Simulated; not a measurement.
# Preparing Th3N4 (R-3m) as a host crystal, part 3 of 3

Aim: the runs on the perfect crystal Th3N4 (R-3m) that a defect calculation needs first.

Plane-wave PAW DFT, r2SCAN; relaxation of the host's cell and atoms (the session's first sound run).

So far. Step 2 (Host cell relaxation): Little changed from the start: no atom moved by 0.005 Å and no cell edge by 0.1 %.

## 6. Defect free supercell relaxed from displaced atoms

This step: plane-wave PAW DFT, r2SCAN; relaxation of the defect-free supercell from random displacements, a test of the host's stability.

Input file pristine.rattled/input.yaml:

```yaml
crystal:
  lattice:
    - [-3.8734749844, 6.7090554749, -1.22e-08]
    - [-11.6204249533, 0.0, 0.0]
    - [-1.9367374922, 1.1181759291, 9.1548027454]
  atoms:
    - { symbol: Th, position: [0.0, 0.0, 0.0] }
    - { symbol: Th, position: [0.3890689738, 0.2593793159, 0.6655861573] }
    - { symbol: Th, position: [0.1109310262, 0.0739540175, 0.3344138427] }
    - { symbol: "N", position: [0.4337561936, 0.2891707958, 0.397462838] }
    - { symbol: "N", position: [0.0662438064, 0.0441625376, 0.602537162] }
    - { symbol: "N", position: [0.3115080872, 0.2076720581, 0.1309514772] }
    - { symbol: "N", position: [0.1884919128, 0.1256612752, 0.8690485228] }
    - { symbol: Th, position: [0.0, 0.3333333333, 0.0] }
    - { symbol: Th, position: [0.3890689738, 0.5927126492, 0.6655861573] }
    - { symbol: Th, position: [0.1109310262, 0.4072873508, 0.3344138427] }
    - { symbol: "N", position: [0.4337561936, 0.6225041291, 0.397462838] }
    - { symbol: "N", position: [0.0662438064, 0.3774958709, 0.602537162] }
    - { symbol: "N", position: [0.3115080872, 0.5410053914, 0.1309514772] }
    - { symbol: "N", position: [0.1884919128, 0.4589946086, 0.8690485228] }
    - { symbol: Th, position: [0.0, 0.6666666667, 0.0] }
    - { symbol: Th, position: [0.3890689738, 0.9260459825, 0.6655861573] }
    - { symbol: Th, position: [0.1109310262, 0.7406206841, 0.3344138427] }
    - { symbol: "N", position: [0.4337561936, 0.9558374624, 0.397462838] }
    - { symbol: "N", position: [0.0662438064, 0.7108292042, 0.602537162] }
    - { symbol: "N", position: [0.3115080872, 0.8743387248, 0.1309514772] }
    - { symbol: "N", position: [0.1884919128, 0.7923279419, 0.8690485228] }
    - { symbol: Th, position: [0.5, 0.0, 0.0] }
    - { symbol: Th, position: [0.8890689738, 0.2593793159, 0.6655861573] }
    - { symbol: Th, position: [0.6109310262, 0.0739540175, 0.3344138427] }
    - { symbol: "N", position: [0.9337561936, 0.2891707958, 0.397462838] }
    - { symbol: "N", position: [0.5662438064, 0.0441625376, 0.602537162] }
    - { symbol: "N", position: [0.8115080872, 0.2076720581, 0.1309514772] }
    - { symbol: "N", position: [0.6884919128, 0.1256612752, 0.8690485228] }
    - { symbol: Th, position: [0.5, 0.3333333333, 0.0] }
    - { symbol: Th, position: [0.8890689738, 0.5927126492, 0.6655861573] }
    - { symbol: Th, position: [0.6109310262, 0.4072873508, 0.3344138427] }
    - { symbol: "N", position: [0.9337561936, 0.6225041291, 0.397462838] }
    - { symbol: "N", position: [0.5662438064, 0.3774958709, 0.602537162] }
    - { symbol: "N", position: [0.8115080872, 0.5410053914, 0.1309514772] }
    - { symbol: "N", position: [0.6884919128, 0.4589946086, 0.8690485228] }
    - { symbol: Th, position: [0.5, 0.6666666667, 0.0] }
    - { symbol: Th, position: [0.8890689738, 0.9260459825, 0.6655861573] }
    - { symbol: Th, position: [0.6109310262, 0.7406206841, 0.3344138427] }
    - { symbol: "N", position: [0.9337561936, 0.9558374624, 0.397462838] }
    - { symbol: "N", position: [0.5662438064, 0.7108292042, 0.602537162] }
    - { symbol: "N", position: [0.8115080872, 0.8743387248, 0.1309514772] }
    - { symbol: "N", position: [0.6884919128, 0.7923279419, 0.8690485228] }
basis:
  ecutwfc: 500
  xc_grid: 2
hamiltonian:
  xc: r2scan
kpoints:
  mp_grid: { grid: [1, 1, 1], shift: [0.25, 0.25, 0.25] }
scf:
  occupations: { method: fermi_dirac, width: 0.01 }
  max_iter: 80
output:
  forces: true
relax:
  f_tol: 0.01
  max_steps: 120
  random_displacement: { amplitude: 0.08, seed: 8863 }
checkpoint:
  write: "../pristine.rattled.run"
  compress: false
  write_wavefunctions: false
  write_every: 100000
```

Command:

```console
$ dft run input.yaml --threads 4 --pin off --max-ram 7536MiB --backend cpu --events-out ev --progress --plain --runs-dir out
```

Numbers of over 12 decimals in the logs are rounded to 6 here.

The program printed:

```text
[...]
Crystal: 42 atoms, lattice volume = 713.727 Å³
Basis set: ecut = 500 eV, 18153 PW (Γ), exchange–correlation on 120×180×144 points (8 copies of the dense FFT grid, shifted against one another)
Bands: 210, of which v1, the nominal top of the filled ones, is band 168 counted from 1 (167 counted from 0)
Symmetry: 1 space group operations
k-points: 1
[...]
SCF iter   1: F=—  HF=-247712.057916 eV  |F-HF|=—  |Δ(HF+E_count)|=         —  Δρ=1.41e-2  dr2=2.40e0  dr2_τ=2.52e0  ethr=1.77e-3  ⟨swp⟩=5.0  Hψ=866  notcnv=0  defer=23
[...]
SCF iter   8: F=-247713.120173 eV  HF=-247713.120174 eV  |F-HF|=6.67e-7  |Δ(HF+E_count)|=   6.83e-7  Δρ=1.35e-5  dr2=1.55e-6  dr2_τ=1.45e-7  ethr=7.44e-10  ⟨swp⟩=4.0  Hψ=702  notcnv=0
SCF 1 converged in 8 iterations: F = -247713.120173 eV  dr2 = 1.55e-6
[...]
relax step   1: F+E_penalty+E_count = -247713.12017322 eV  Δ(F+E_penalty+E_count) = +0.000e0 eV  max|allowed force component| = 2.413e0 eV/Å  Δτ_max = 0.0000 Å  (8 SCF iters, dr2 threshold 2.50e-6 eV, accepted)
[...]
relax step   2: F+E_penalty+E_count = -247712.59673576 eV  Δ(F+E_penalty+E_count) = +5.234e-1 eV  max|allowed force component| = 3.320e0 eV/Å  Δτ_max = 0.1948 Å  (7 SCF iters, dr2 threshold 1.00e-4 eV, rejected (line search))
relax step   3: F+E_penalty+E_count = -247714.87902785 eV  Δ(F+E_penalty+E_count) = -1.759e0 eV  max|allowed force component| = 8.417e-2 eV/Å  Δτ_max = 0.0896 Å  (9 SCF iters, accepted)
relax step   4: F+E_penalty+E_count = -247714.52407842 eV  Δ(F+E_penalty+E_count) = +3.549e-1 eV  max|allowed force component| = 7.431e-1 eV/Å  Δτ_max = 0.1000 Å  (8 SCF iters, dr2 threshold 4.43e-7 eV, rejected (line search))
relax step   5: F+E_penalty+E_count = -247714.88397492 eV  Δ(F+E_penalty+E_count) = -4.947e-3 eV  max|allowed force component| = 4.905e-2 eV/Å  Δτ_max = 0.0153 Å  (9 SCF iters, accepted)
relax step   6: F+E_penalty+E_count = -247714.88550895 eV  Δ(F+E_penalty+E_count) = -1.534e-3 eV  max|allowed force component| = 1.325e-2 eV/Å  Δτ_max = 0.0093 Å  (7 SCF iters, dr2 threshold 1.50e-7 eV, accepted)
relax step   7: F+E_penalty+E_count = -247714.88543437 eV  Δ(F+E_penalty+E_count) = +7.459e-5 eV  max|allowed force component| = 1.731e-2 eV/Å  Δτ_max = 0.0042 Å  (6 SCF iters, rejected (line search))
relax step   8: F+E_penalty+E_count = -247714.88550894 eV  Δ(F+E_penalty+E_count) = +1.155e-8 eV  max|allowed force component| = 1.324e-2 eV/Å  Δτ_max = 0.0000 Å  (6 SCF iters, accepted)
relax step   9: F+E_penalty+E_count = -247714.88543452 eV  Δ(F+E_penalty+E_count) = +7.442e-5 eV  max|allowed force component| = 1.730e-2 eV/Å  Δτ_max = 0.0042 Å  (6 SCF iters, rejected (line search))
SCF iter   1: F=—  HF=-247714.886210 eV  |F-HF|=—  |Δ(HF+E_count)|=         —  Δρ=1.50e-4  dr2=1.66e-4  dr2_τ=1.31e-3  ethr=5.20e-7  ⟨swp⟩=2.0  Hψ=389  notcnv=0  defer=19
[...]
SCF iter   6: F=-247714.885663 eV  HF=-247714.885663 eV  |F-HF|=1.25e-9  |Δ(HF+E_count)|=   4.15e-8  Δρ=8.74e-7  dr2=4.73e-9  dr2_τ=5.76e-10  ethr=2.98e-11  ⟨swp⟩=4.0  Hψ=602  notcnv=0
SCF 10 converged in 6 iterations: F = -247714.885663 eV  dr2 = 4.73e-9
relax step  10: F+E_penalty+E_count = -247714.88566271 eV  Δ(F+E_penalty+E_count) = -1.538e-4 eV  max|allowed force component| = 2.255e-3 eV/Å  Δτ_max = 0.0021 Å  (6 SCF iters, accepted)
[...]
SCF iter   2: F=-247714.885663 eV  HF=-247714.885663 eV  |F-HF|=5.82e-10  |Δ(HF+E_count)|=  4.07e-10  Δρ=3.99e-7  dr2=6.98e-10  dr2_τ=1.96e-10  ethr=1.41e-12  ⟨swp⟩=3.0  Hψ=451  notcnv=0
SCF 11 converged in 2 iterations: F = -247714.885663 eV  dr2 = 6.98e-10
SCF converged after 2 iterations
Free energy (F): -247714.885663 eV
[...]
Internal energy: -247714.885663 eV  (E = F + TS)
E sigma→0 (E₀):  -247714.885663 eV
Fermi energy:    14.654911 eV
[...]
--- Forces (eV/Å), atoms counted from 1 ---
  atom   1  Th    -0.00126403    -0.00053676     0.00080049
  atom   2  Th     0.00106291     0.00079830    -0.00084882
  atom   3  Th     0.00037856    -0.00122766     0.00026382
  atom   4  N      0.00008954     0.00086125     0.00151178
  atom   5  N      0.00017834    -0.00016961    -0.00118325
  atom   6  N     -0.00073378    -0.00004014    -0.00051805
  atom   7  N     -0.00092371     0.00034516    -0.00015032
  atom   8  Th     0.00122556    -0.00093002     0.00080247
  atom   9  Th    -0.00117093     0.00052716    -0.00022682
  atom  10  Th     0.00117594     0.00037649     0.00031046
  atom  11  N      0.00019313     0.00046881    -0.00000198
  atom  12  N     -0.00075232    -0.00044168     0.00000093
  atom  13  N      0.00096500     0.00051898    -0.00050464
  atom  14  N      0.00018420    -0.00089453     0.00080848
  atom  15  Th    -0.00036898    -0.00226475     0.00015876
  atom  16  Th    -0.00053117     0.00123543     0.00091143
  atom  17  Th    -0.00035681    -0.00021199     0.00048571
  atom  18  N      0.00057783    -0.00017472    -0.00116335
  atom  19  N      0.00034215    -0.00050886    -0.00138884
  atom  20  N      0.00015225    -0.00029655    -0.00014671
  atom  21  N      0.00072797    -0.00023608     0.00039313
  atom  22  Th     0.00180844    -0.00065405     0.00034193
  atom  23  Th     0.00013161     0.00035128    -0.00088178
  atom  24  Th    -0.00142507    -0.00050395    -0.00029901
  atom  25  N      0.00037897     0.00129729     0.00063910
  atom  26  N      0.00043725    -0.00089039    -0.00139283
  atom  27  N     -0.00031235    -0.00127385    -0.00000032
  atom  28  N      0.00110022     0.00030449     0.00053943
  atom  29  Th    -0.00043333     0.00222358     0.00125321
  atom  30  Th    -0.00084267    -0.00073131     0.00104988
  atom  31  Th     0.00027602    -0.00036970    -0.00064716
  atom  32  N      0.00011316     0.00022964    -0.00190255
  atom  33  N     -0.00085662    -0.00048444     0.00161410
  atom  34  N      0.00062661     0.00039837     0.00008238
  atom  35  N     -0.00065462     0.00007752     0.00036002
  atom  36  Th    -0.00192371    -0.00016280     0.00063252
  atom  37  Th     0.00019079    -0.00069353     0.00005959
  atom  38  Th     0.00090195     0.00039286     0.00070806
  atom  39  N      0.00016755     0.00138894     0.00059717
  atom  40  N     -0.00036775     0.00006429    -0.00073084
  atom  41  N     -0.00040283     0.00063878     0.00002371
  atom  42  N     -0.00053482     0.00065700     0.00002518
  max |Σ_I F_I| component: 2.39e-3 eV/Å
--- Relaxed structure (10 steps of the walk, 6 accepted, 0 SCFs on fresh bases) ---
  F+E_penalty+E_count = -247714.88566271 eV   max|allowed force component| = 2.255e-3 eV/Å
  atoms:
    - { symbol: Th, position: [-0.000621, 0.000295, -0.000487] }
    - { symbol: Th, position: [0.388629, 0.259526, 0.665107] }
    - { symbol: Th, position: [0.110064, 0.074435, 0.333903] }
    - { symbol: N, position: [0.432321, 0.289782, 0.396952] }
    - { symbol: N, position: [0.066332, 0.044175, 0.602028] }
    - { symbol: N, position: [0.310194, 0.208276, 0.130420] }
    - { symbol: N, position: [0.188462, 0.125599, 0.868616] }
    - { symbol: Th, position: [-0.000624, 0.333604, -0.000491] }
    - { symbol: Th, position: [0.388658, 0.592809, 0.665109] }
    - { symbol: Th, position: [0.110007, 0.407792, 0.333911] }
    - { symbol: N, position: [0.432334, 0.623114, 0.397012] }
    - { symbol: N, position: [0.066343, 0.377491, 0.602007] }
    - { symbol: N, position: [0.310098, 0.541738, 0.130428] }
    - { symbol: N, position: [0.188641, 0.458869, 0.868599] }
    - { symbol: Th, position: [-0.000616, 0.666959, -0.000512] }
    - { symbol: Th, position: [0.388631, 0.926173, 0.665122] }
    - { symbol: Th, position: [0.110055, 0.741087, 0.333910] }
    - { symbol: N, position: [0.432342, 0.956438, 0.397072] }
    - { symbol: N, position: [0.066357, 0.710818, 0.602052] }
    - { symbol: N, position: [0.310237, 0.874996, 0.130442] }
    - { symbol: N, position: [0.188508, 0.792291, 0.868620] }
    - { symbol: Th, position: [0.499370, 0.000302, -0.000511] }
    - { symbol: Th, position: [0.888616, 0.259513, 0.665124] }
    - { symbol: Th, position: [0.610061, 0.074408, 0.333928] }
    - { symbol: N, position: [0.932337, 0.289788, 0.396997] }
    - { symbol: N, position: [0.566357, 0.044170, 0.602044] }
    - { symbol: N, position: [0.810331, 0.208279, 0.130428] }
    - { symbol: N, position: [0.688455, 0.125674, 0.868617] }
    - { symbol: Th, position: [0.499331, 0.333617, -0.000462] }
    - { symbol: Th, position: [0.888625, 0.592846, 0.665097] }
    - { symbol: Th, position: [0.610056, 0.407758, 0.333909] }
    - { symbol: N, position: [0.932300, 0.623125, 0.397079] }
    - { symbol: N, position: [0.566364, 0.377483, 0.601925] }
    - { symbol: N, position: [0.810234, 0.541686, 0.130392] }
    - { symbol: N, position: [0.688470, 0.458883, 0.868619] }
    - { symbol: Th, position: [0.499362, 0.666960, -0.000502] }
    - { symbol: Th, position: [0.888664, 0.926174, 0.665107] }
    - { symbol: Th, position: [0.610023, 0.741115, 0.333906] }
    - { symbol: N, position: [0.932345, 0.956436, 0.397027] }
    - { symbol: N, position: [0.566320, 0.710817, 0.602036] }
    - { symbol: N, position: [0.810175, 0.874990, 0.130417] }
    - { symbol: N, position: [0.688455, 0.792260, 0.868611] }
```

Wall time 99 s (4 threads of Arm Neoverse V2, shared host); peak memory 1.6 GiB.

Step by step:

```tsv
step	energy less that of the first step (eV)	largest force component (eV/Å)
1	0.0000	2.4128
2	0.5234	3.3205
3	-1.7589	0.0842
4	-1.4039	0.7431
5	-1.7638	0.0490
6	-1.7653	0.0132
7	-1.7653	0.0173
8	-1.7653	0.0132
9	-1.7653	0.0173
10	-1.7655	0.0023
```

Relaxation steps 2, 4, 7, 9 were tried and not accepted.

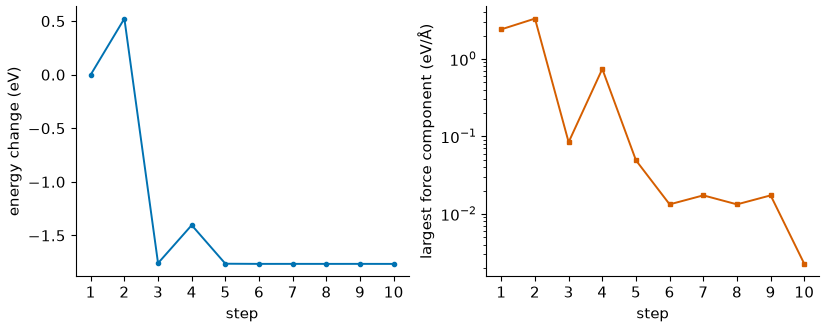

Energy and largest force along the relaxation.

The relaxation ends 42 meV an atom lower than the displaced start, with a largest force component of 0.0023 eV/Å.

## 7. Summary of results

```
primitive cell vectors, lengths                                      : 9.424, 9.424, 9.424 Å
supercell relaxed in its symmetry less the displaced and relaxed one : 0.000 eV
energy an atom at one point at (¼, ¼, ¼) less that on the dense mesh : -0.003 eV
```

**Reading.** Step 6: The energy fell by 1.765 eV from the randomly displaced start; against the sites as typed, N14 ends farthest off, by 0.01 Å, once the mean shift is taken out. The displaced cell ends within 0.01 eV of the symmetric one relaxed in its symmetry, so no lower structure shows in this supercell. All at zero temperature.

[Logs are printed without paths, hosts, clocks, repeated set-up lines and the standing remarks that a program may print on its own settings, such as how far it seeks lower states.]

[Hosts, paths, dates, database ids (printed as entryN), source tags and the programs' standing remarks are cut or masked in the printed files.]

[Runs of the host that timed out are not shown.]

[For some hosts the program warned that the k-mesh of the response run may be too coarse for force constants and the static dielectric constant; such warnings are not always shown.]
